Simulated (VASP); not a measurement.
# A VASP study of ZrO2 (rev-vdW-DF2): structure first, properties next, part 2 of 4

Wanted: the relaxed cell of ZrO2 and its properties. The start is a cell from a database of measured crystal structures.

VASP 6.6.1; rev-vdW-DF2; plane waves and PAW (Zr_sv, O).

So far, gap on the k-mesh (eV): step 2 (relaxing cell and atoms (rev-vdW-DF2)) 3.42; step 3 (second relaxation) 3.42.

### 4. Density, ELF and potential (rev-vdW-DF2)

A single point on the relaxed cell gives a clean self-consistent state, with density, ELF and potential written out.

Contents of INCAR:

```
SYSTEM = ZrO2
PREC = Accurate
ENCUT = 520
EDIFF = 1E-06
NELM = 100
ISMEAR = 0
SIGMA = 0.05
LREAL = .FALSE.
ALGO = Normal
GGA = MK
AGGAC = 0
LUSE_VDW = .TRUE.
PARAM1 = 0.1234
PARAM2 = 0.711357
ZAB_VDW = -1.8867
LASPH = .TRUE.
NBANDS = 18
LORBIT = 11
LWAVE = .FALSE.
LCHARG = .TRUE.
ISIF = 2
LELF = .TRUE.
LVHAR = .TRUE.
```

Contents of POSCAR:

```
ZrO2
1.0
    0.0000000000      2.5484470487      2.5484470487
    2.5484470487      0.0000000000      2.5484470487
    2.5484470487      2.5484470487      0.0000000000
Zr O
1 2
Direct
    0.0000000000      0.0000000000      0.0000000000
    0.2500000000      0.2500000000      0.2500000000
    0.7500000000      0.7500000000      0.7500000000
```

Contents of KPOINTS:

```
Automatic mesh
0
Gamma
7 7 7
0 0 0
```

Potentials, in the order of the species: Zr_sv and O (PBE family, release 64).

Command:

```console
> mpirun -np 2 vasp_std
```

The program printed:

```text
[banner, memory and clock lines left out]
running    2 mpi-ranks, on    1 nodes
 distrk:  each k-point on    2 cores,    1 groups
 distr:  one band on    1 cores,    2 groups

 POSCAR found type information on POSCAR ZrO
 POSCAR found :  2 types and       3 ions
 [... a notice as in an earlier step ...]

 [... a notice as in an earlier step ...]

 LDA part: xc-table for (Slater+PW92), standard interpolation
 POSCAR, INCAR and KPOINTS ok, starting setup
 FFT: planning ... GRIDC
 FFT: planning ... GRID_SOFT
 FFT: planning ... GRID
 WAVECAR not read
 entering main loop
       N       E                     dE             d eps       ncg     rms          rms(c)
[... 4 cycles as in an earlier step ...]
DAV:   5    -0.303857786493E+02   -0.38614E-02   -0.38612E-02   932   0.116E+00    0.241E+01
[... 2 cycles as in an earlier step ...]
DAV:   8    -0.239421590325E+02    0.40953E-01   -0.23045E-01   734   0.457E+00    0.765E-01
[... 2 cycles as in an earlier step ...]
DAV:  11    -0.239400471530E+02    0.80077E-04   -0.14106E-03   728   0.356E-01    0.134E-01
[... 1 cycle as in an earlier step ...]
DAV:  13    -0.239399917135E+02   -0.60332E-06   -0.46059E-06   880   0.195E-02
   1 F= -.23939992E+02 E0= -.23939992E+02  d E =-.521212E-25
```

The job ended after 34 s (2 MPI ranks of Intel Xeon Platinum 8488C (Sapphire Rapids), shared host; peak memory 0.5 GiB).

OUTCAR, selected parts (step 4):

```text
The static configuration has the point symmetry O_h .

 Found     20 irreducible k-points:

   NELECT =      24.0000    total number of electrons

 E-fermi :   7.3093

Total vdW correction in eV:      3.6163583

  Total       -0.0133751     -0.0133751     -0.0133751      0.0000000      0.0000000     -0.0000000
  in kB       -0.6473660     -0.6473660     -0.6473660      0.0000000      0.0000000     -0.0000000
  external PRESSURE =      -0.6473660 kB  Pullay stress =       0.0000000 kB

 POSITION                                       TOTAL-FORCE (eV/Angst)
 -----------------------------------------------------------------------------------
      0.00000      0.00000      0.00000        -0.000000      0.000000     -0.000000
      1.27422      1.27422      1.27422        -0.000000     -0.000000     -0.000000
      3.82267      3.82267      3.82267         0.000000     -0.000000      0.000000
 -----------------------------------------------------------------------------------
    total drift:                                0.000000      0.000000      0.000000

  FREE ENERGIE OF THE ION-ELECTRON SYSTEM (eV)
  ---------------------------------------------------
  free  energy   TOTEN  =       -23.9399917135 eV

  energy  without entropy=      -23.9399917135  energy(sigma->0) =      -23.93999171

Total vdW correction in eV:      3.6163264

[... 16 parts as in an earlier step ...]
```

This step gave:

| Property | Result |
| --- | --- |
| SCF cycles | 13 |

Valence electrons inside each PAW sphere by angular momentum. Sphere charges, by row:

```
atom  s (e)  p (e)  d (e)  tot (e)
 Zr1  2.167  6.048  1.299    9.514
  O2  1.558  3.533      0    5.091
  O3  1.558  3.533      0    5.091
```

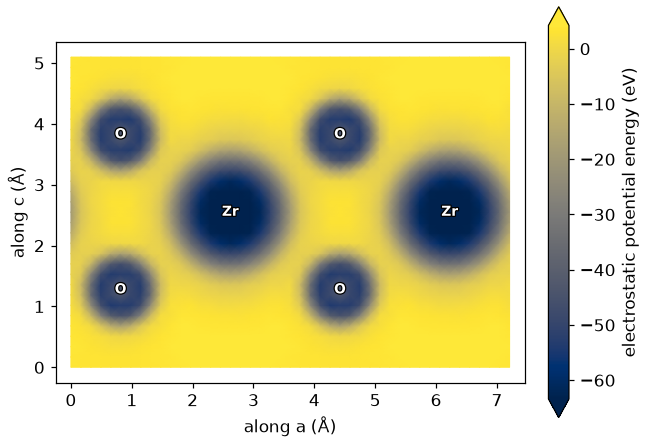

Electrostatic potential energy in the ac plane of a cell with a along [110], b along [-110] and c along [001] of the cube at fractional y = 0.000, with atoms of Zr and O within 0.2 Å of it. With pseudopotentials it is smooth inside the atoms' cores, unlike the true potential. The map starts off the cell's origin, so that atoms lie inside it.

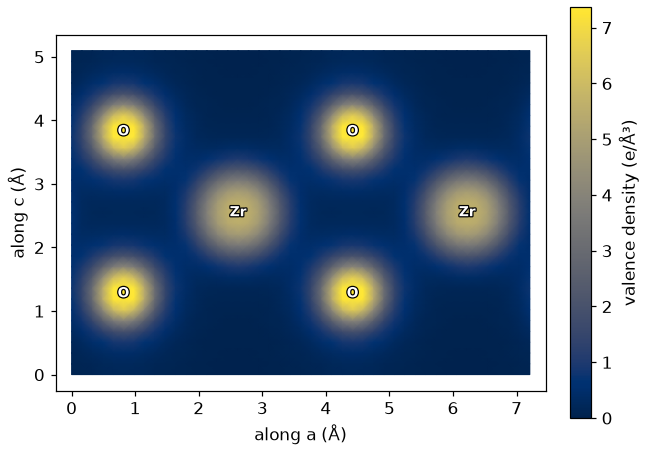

Valence density in the ac plane of a cell with a along [110], b along [-110] and c along [001] of the cube at fractional y = 0.000, with atoms of Zr and O within 0.2 Å of it. It is the smooth field of the valence electrons, not physical close to the nuclei. The map starts off the cell's origin, so that atoms lie inside it.

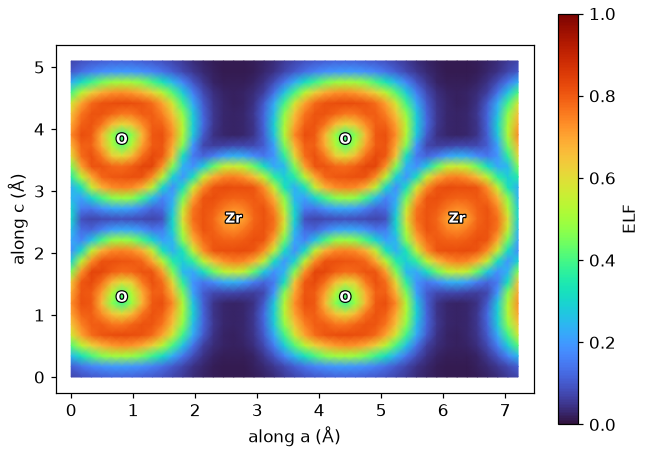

ELF in the ac plane of a cell with a along [110], b along [-110] and c along [001] of the cube at fractional y = 0.000, with atoms of Zr and O within 0.2 Å of it. It is the smooth field of the valence electrons, not physical close to the nuclei. The map starts off the cell's origin, so that atoms lie inside it.

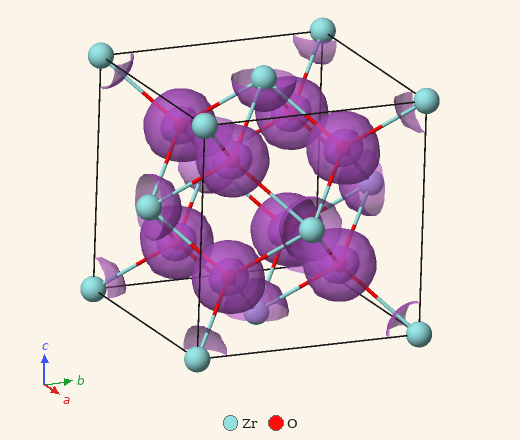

Surface of ELF = 0.75.

In this run the pressure is -0.06 GPa, small enough to go on.

### 5. Band structure (rev-vdW-DF2)

Levels along the symmetry lines show where the bands peak and cross; KPOINTS_OPT computes them in the converged potential.

Edit INCAR of step 4 so:

```diff
@@ -16,8 +16,6 @@
 LASPH = .TRUE.
-NBANDS = 18
+NBANDS = 25
 LORBIT = 11
 LWAVE = .FALSE.
-LCHARG = .TRUE.
-ISIF = 2
-LELF = .TRUE.
-LVHAR = .TRUE.
+LCHARG = .FALSE.
+KPAR = 2
```

POSCAR is that of step 4.

KPOINTS is that of step 4.

Contents of KPOINTS_OPT:

```
Line mode
16
Line-mode
Reciprocal
  0.00000000   0.00000000   0.00000000 GAMMA
  0.50000000   0.00000000   0.50000000 X

  0.50000000   0.00000000   0.50000000 X
  0.50000000   0.25000000   0.75000000 W

  0.50000000   0.25000000   0.75000000 W
  0.37500000   0.37500000   0.75000000 K

  0.37500000   0.37500000   0.75000000 K
  0.00000000   0.00000000   0.00000000 GAMMA

  0.00000000   0.00000000   0.00000000 GAMMA
  0.50000000   0.50000000   0.50000000 L

  0.50000000   0.50000000   0.50000000 L
  0.62500000   0.25000000   0.62500000 U

  0.62500000   0.25000000   0.62500000 U
  0.50000000   0.25000000   0.75000000 W

  0.50000000   0.25000000   0.75000000 W
  0.50000000   0.50000000   0.50000000 L

  0.50000000   0.50000000   0.50000000 L
  0.37500000   0.37500000   0.75000000 K

  0.62500000   0.25000000   0.62500000 U
  0.50000000   0.00000000   0.50000000 X
```

Command:

```console
> mpirun -np 2 vasp_std
```

The program printed:

```text
[... set-up lines as in an earlier step ...]
 entering main loop
       N       E                     dE             d eps       ncg     rms          rms(c)
DAV:   1     0.174106372326E+03    0.17411E+03   -0.13574E+04  1000   0.985E+02
DAV:   2    -0.231522514321E+02   -0.19726E+03   -0.19072E+03  1192   0.290E+02
DAV:   3    -0.302971176211E+02   -0.71449E+01   -0.70858E+01  1477   0.496E+01
DAV:   4    -0.303845869609E+02   -0.87469E-01   -0.87435E-01  1171   0.494E+00
DAV:   5    -0.303858663080E+02   -0.12793E-02   -0.12793E-02  1315   0.491E-01    0.241E+01
DAV:   6    -0.240925355954E+02    0.62933E+01   -0.17120E+01  1104   0.300E+01    0.849E+00
DAV:   7    -0.239896877196E+02    0.10285E+00   -0.74228E-01  1190   0.583E+00    0.683E+00
DAV:   8    -0.239699159740E+02    0.19772E-01   -0.36807E-01  1124   0.483E+00    0.393E+00
DAV:   9    -0.239401785185E+02    0.29737E-01   -0.48048E-02  1032   0.182E+00    0.420E-01
DAV:  10    -0.239402045305E+02   -0.26012E-04   -0.65820E-03  1413   0.628E-01    0.340E-01
DAV:  11    -0.239399814919E+02    0.22304E-03   -0.49681E-04  1071   0.192E-01    0.472E-02
DAV:  12    -0.239399916257E+02   -0.10134E-04   -0.67106E-05  1279   0.591E-02    0.763E-03
DAV:  13    -0.239399916646E+02   -0.38983E-07   -0.19985E-06  1184   0.961E-03
   1 F= -.23939992E+02 E0= -.23939992E+02  d E =-.136147E-36
 Start KPOINTS_OPT (optional k-point list driver)
k-point batch [1-20\160]
       N       E                     dE             ncg
DAV:   1     0.377597755905E+03   -0.11428E+05     1000
DAV:   2    -0.350149594017E+04   -0.38791E+04     1126
DAV:   3    -0.364873193299E+04   -0.14724E+03     1445
DAV:   4    -0.365108225294E+04   -0.23503E+01     1184
DAV:   5    -0.365111074916E+04   -0.28496E-01     1305
DAV:   6    -0.365111140036E+04   -0.65121E-03     1253
DAV:   7    -0.365111142021E+04   -0.19845E-04     1224
DAV:   8    -0.365111142086E+04   -0.65372E-06      971
[...]
k-point batch [141-160\160]
       N       E                     dE             ncg
DAV:   1     0.397585730821E+03   -0.18938E+05     1000
DAV:   2    -0.346280449015E+04   -0.38604E+04     1200
DAV:   3    -0.361726564720E+04   -0.15446E+03     1375
DAV:   4    -0.361909681855E+04   -0.18312E+01     1055
DAV:   5    -0.361912609909E+04   -0.29281E-01     1223
DAV:   6    -0.361912683225E+04   -0.73316E-03     1112
DAV:   7    -0.361912685343E+04   -0.21180E-04     1206
DAV:   8    -0.361912685408E+04   -0.64945E-06      832
```

Run time: 85 s. Hardware: 2 MPI ranks; peak memory 0.66 GiB; 2.7 min of CPU time.

OUTCAR, selected parts (step 5):

```text
   k-points           NKPTS =     20   k-points in BZ     NKDIM =     20   number of bands    NBANDS=     25

   NELECT =      24.0000    total number of electrons

 E-fermi :   7.3928

 k-point     1 :       0.0000    0.0000    0.0000
  band No.  band energies     occupation
    ...
      8       1.8471      2.00000
      9       1.8471      2.00000
     10       6.5032      2.00000
     11       6.5032      2.00000
     12       6.5032      2.00000
     13      10.3695      0.00000
     14      10.3695      0.00000
     15      13.5115      0.00000
     16      16.3621      0.00000
     17      16.3621      0.00000
    ...

Total vdW correction in eV:      3.6163573

  Total       -0.0077084     -0.0077084     -0.0077084      0.0000000     -0.0000000      0.0000000
  in kB       -0.3730958     -0.3730958     -0.3730958      0.0000000     -0.0000000      0.0000000
  external PRESSURE =      -0.3730958 kB  Pullay stress =       0.0000000 kB

 POSITION                                       TOTAL-FORCE (eV/Angst)
 -----------------------------------------------------------------------------------
      0.00000      0.00000      0.00000         0.000000     -0.000000      0.000000
      1.27422      1.27422      1.27422         0.000000      0.000000      0.000000
      3.82267      3.82267      3.82267        -0.000000     -0.000000     -0.000000
 -----------------------------------------------------------------------------------
    total drift:                                0.000000      0.000000      0.000000

  FREE ENERGIE OF THE ION-ELECTRON SYSTEM (eV)
  ---------------------------------------------------
  free  energy   TOTEN  =       -23.9399916646 eV

  energy  without entropy=      -23.9399916646  energy(sigma->0) =      -23.93999166

Total vdW correction in eV:      3.6163325

[... 8 parts as in an earlier step ...]

[... 8 further parts left out ...]
```

Numbers from this step:

* bands: 25
* Fermi energy: 7.393 eV
* pressure: -0.03731 GPa
* least gap on mesh and path: 3.330 eV
* least direct gap on mesh and path: 3.744 eV
* valence top at k: 0.5, 0, 0.5
* least direct gap at k: 0.5, 0, 0.5

Electronic bands along the path, in eV, zero at the valence-band top; v1 is the highest filled band, c1 the lowest empty one:

```
    point     v4     v3     v2     v1    c1    c2    c3    c4
        Γ  -5.19  -0.54  -0.54  -0.54  3.33  3.33  6.47  9.32
        X  -3.14  -1.50  -1.50   0.00  3.74  4.70  5.84  7.26
        W  -2.37  -2.37  -1.36  -0.20  4.39  4.54  6.28  6.28
        K  -3.07  -2.19  -1.20  -0.33  3.98  4.70  6.16  6.69
        Γ  -5.19  -0.54  -0.54  -0.54  3.33  3.33  6.47  9.32
        L  -2.54  -2.46  -1.63  -1.63  3.96  3.96  6.08  8.42
        U  -3.07  -2.19  -1.20  -0.33  3.98  4.70  6.16  6.69
        W  -2.37  -2.37  -1.36  -0.20  4.39  4.54  6.28  6.28
        L  -2.54  -2.46  -1.63  -1.63  3.96  3.96  6.08  8.42
        K  -3.07  -2.19  -1.20  -0.33  3.98  4.70  6.16  6.69
jump to U  -3.07  -2.19  -1.20  -0.33  3.98  4.70  6.16  6.69
        X  -3.14  -1.50  -1.50   0.00  3.74  4.70  5.84  7.26
```

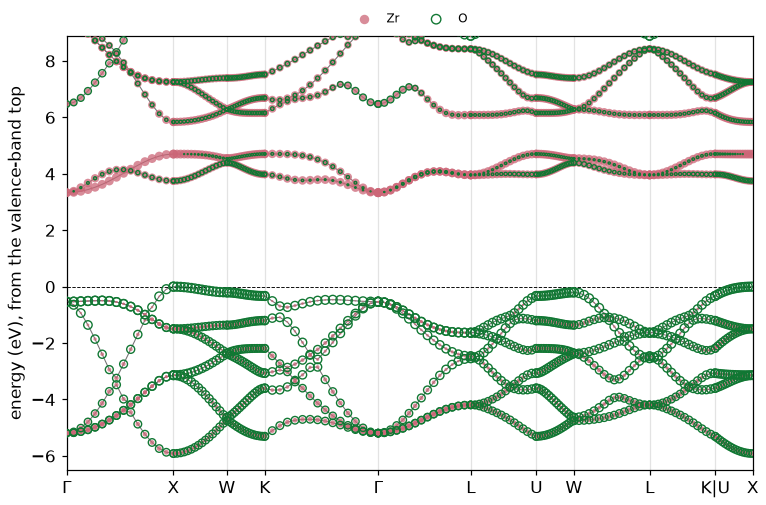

Electronic bands along the path; dots are coloured as in the legend, and their area grows with the weight.

The path lowers the gap by 0.09 eV against the mesh alone, so a band edge lies off the mesh.

The path shows an indirect gap of 3.33 eV (valence top at X, conduction bottom at Γ). The least direct gap is 3.74 eV.

### 6. Total and projected DOS (rev-vdW-DF2)

Here the states are counted by energy and projected on the atoms. The mesh is finer than in the run before.

Edit INCAR of step 5 so:

```diff
@@ -5,3 +5,3 @@
 NELM = 100
-ISMEAR = 0
+ISMEAR = -5
 SIGMA = 0.05
@@ -21 +21,2 @@
 KPAR = 2
+NEDOS = 2001
```

POSCAR is that of step 5.

Contents of KPOINTS:

```
Automatic mesh
0
Gamma
10 10 10
0 0 0
```

Command:

```console
> mpirun -np 2 vasp_std
```

The program printed:

```text
[... set-up lines as in an earlier step ...]
 entering main loop
       N       E                     dE             d eps       ncg     rms          rms(c)
DAV:   1     0.170704479834E+03    0.17070E+03   -0.13728E+04  2350   0.985E+02
DAV:   2    -0.228283552015E+02   -0.19353E+03   -0.18727E+03  2773   0.284E+02
DAV:   3    -0.302496994129E+02   -0.74213E+01   -0.73547E+01  3287   0.505E+01
DAV:   4    -0.303833273256E+02   -0.13363E+00   -0.13356E+00  2744   0.596E+00
DAV:   5    -0.303858410019E+02   -0.25137E-02   -0.25135E-02  3059   0.689E-01    0.241E+01
DAV:   6    -0.240875567505E+02    0.62983E+01   -0.16944E+01  2599   0.300E+01    0.844E+00
DAV:   7    -0.239898056696E+02    0.97751E-01   -0.77678E-01  2731   0.589E+00    0.684E+00
DAV:   8    -0.239715239176E+02    0.18282E-01   -0.37925E-01  2621   0.489E+00    0.402E+00
DAV:   9    -0.239402494942E+02    0.31274E-01   -0.51041E-02  2487   0.186E+00    0.431E-01
DAV:  10    -0.239402348763E+02    0.14618E-04   -0.66980E-03  3148   0.639E-01    0.354E-01
DAV:  11    -0.239400042598E+02    0.23062E-03   -0.59769E-04  2594   0.209E-01    0.426E-02
DAV:  12    -0.239400143769E+02   -0.10117E-04   -0.60701E-05  2937   0.549E-02    0.176E-02
DAV:  13    -0.239400139594E+02    0.41757E-06   -0.28373E-06  2752   0.108E-02
   1 F= -.23940014E+02 E0= -.23940014E+02  d E =0.000000E+00
```

Run time: 64 s. Hardware: 2 MPI ranks; peak memory 0.66 GiB; 2.1 min of CPU time.

From OUTCAR (step 6):

```text
   k-points           NKPTS =     47   k-points in BZ     NKDIM =     47   number of bands    NBANDS=     25

   NELECT =      24.0000    total number of electrons

 E-fermi :   7.0541

 k-point     1 :       0.0000    0.0000    0.0000
  band No.  band energies     occupation
    ...
      8       1.8471      2.00000
      9       1.8471      2.00000
     10       6.5032      2.00000
     11       6.5032      2.00000
     12       6.5032      2.00000
     13      10.3695      0.00000
     14      10.3695      0.00000
     15      13.5116      0.00000
     16      16.3621      0.00000
     17      16.3621      0.00000
    ...

Total vdW correction in eV:      3.6163628

  Total       -0.0064676     -0.0064676     -0.0064676      0.0000000     -0.0000000     -0.0000000
  in kB       -0.3130360     -0.3130360     -0.3130360      0.0000000     -0.0000000     -0.0000000
  external PRESSURE =      -0.3130360 kB  Pullay stress =       0.0000000 kB

 POSITION                                       TOTAL-FORCE (eV/Angst)
 -----------------------------------------------------------------------------------
      0.00000      0.00000      0.00000         0.000000      0.000000      0.000000
      1.27422      1.27422      1.27422        -0.000000     -0.000000      0.000000
      3.82267      3.82267      3.82267         0.000000      0.000000     -0.000000
 -----------------------------------------------------------------------------------
    total drift:                                0.000000      0.000000      0.000000

  FREE ENERGIE OF THE ION-ELECTRON SYSTEM (eV)
  ---------------------------------------------------
  free  energy   TOTEN  =       -23.9400139594 eV

  energy  without entropy=      -23.9400139594  energy(sigma->0) =      -23.94001396

Total vdW correction in eV:      3.6163251

[... 7 parts as in an earlier step ...]

[... 9 further parts left out ...]
```

Numbers from this step:

* irreducible k-points: 47
* Fermi energy: 7.054 eV
* pressure: -0.03130 GPa
* valence top at k: 0.5, 0.5, 0
* least direct gap at k: 0.5, 0.5, 0
* gap on the k-mesh: 3.330 eV
* least direct gap on the k-mesh: 3.743 eV

The density of states has structure finer than the step of the table below, so its rows give means over 2 eV, whole bins alone (the curve runs from -12.0 to 11.3 eV). Peaks (eV: height): total -4.6: 4.63, -1.2: 4.92, 4.0: 7.21, 4.3: 4.07; O p -4.6: 2.18, -4.0: 2.00, -1.2: 3.32, -0.8: 2.51; Zr d 4.0: 4.81, 4.5: 3.08, 6.2: 2.84, 7.4: 1.94; Zr p -4.6: 0.0906, -4.0: 0.0591, -3.1: 0.0528, -1.2: 0.0875; Zr s -4.8: 0.0347, -4.0: 0.0986, -3.2: 0.0828, 4.0: 0.0826.

States under -12.0 eV and over 11.3 eV are left out. The density of states by energy, zero at the valence-band top; means over each step; values in states/eV/cell:

```
energy (eV)  total     O p    Zr d     Zr p     Zr s      O s
         -8      0       0       0        0        0        0
         -6  0.219  0.0966  0.0267  0.00251  0.00940   5.4e-4
         -4   2.60    1.33   0.349   0.0452   0.0471   0.0111
         -2   2.28    1.44   0.184   0.0407   0.0177   0.0171
          0  0.894   0.647  0.0380   0.0111  0.00107  0.00255
          2      0       0       0        0        0        0
          4   2.00   0.179    1.43  0.00704   0.0138  0.00263
          6   1.16  0.0776   0.797  0.00859  0.00314   0.0741
          8   1.86   0.379    1.19  0.00826  0.00751   0.0305
         10  0.675   0.146   0.149   0.0117   0.0143   0.0174
```

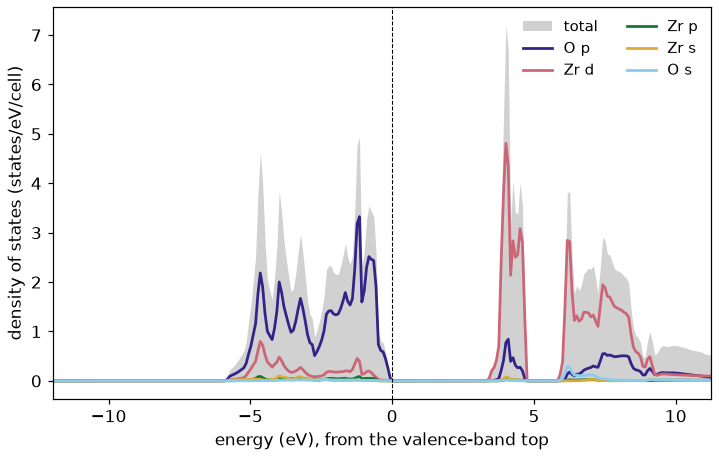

Density of states, plotted against energy.

The gap on this mesh is 3.33 eV. In the top eV of the valence band the largest shares in the PAW spheres are O p 72 %; in the lowest eV of the conduction band, Zr d 69 % and O p 10 %. The rest lies in smaller channels or between the spheres.

(Continued in part 3 of 4.)

[Lines on the potential files, build, host, timing and source positions are cut from VASP's logs without a mark.]

[Logs are printed without paths, hosts, clocks, repeated set-up lines and the standing remarks that a program may print on its own settings, such as how far it seeks lower states.]

[Hosts, paths, dates, database ids (printed as entryN), source tags and the programs' standing remarks are cut or masked in the printed files.]

[A measured line is paired with the nearest computed mode of its activity, which favours agreement.]

[In band tables of VASP the shares of atoms and orbitals are scaled to a sum of 1 inside the atoms' spheres.]
